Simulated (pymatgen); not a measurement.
# Cs₂MoS₂O₂ in two crystal structures

Cs₂MoS₂O₂ is shown here in two structures: monoclinic C2/c with a = 12.103 Å, b = 7.888 Å, c = 10.396 Å and β = 119.9°, and orthorhombic Pbcn with a = 9.606 Å, b = 8.009 Å and c = 11.284 Å; both cells were computed by DFT. Both patterns are computed, not measured: kinematic X-ray intensities for Cu Kα radiation (1.5418 Å) from 2° to 30°, with B factors of 0.7 to 1.2 Å² and neutral spherical atoms. Lines under 2 % of the strongest are left out.

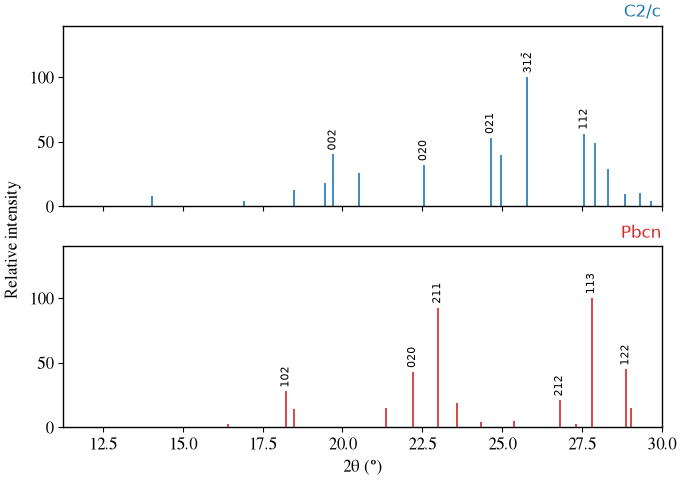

A line at 19.71° (40 %) points to C2/c: Pbcn has none within 0.6° of it. The C2/c form takes 30.7 Å³ an atom, the Pbcn form 31.0 Å³. The simulation doesn't tell which of the two is stable.

Measured cost of the runs behind these results (pymatgen, X-ray powder pattern, Cs2MoS2O2): 2 runs, 1.2 s each, on 1 thread of Arm Neoverse V2, shared host.
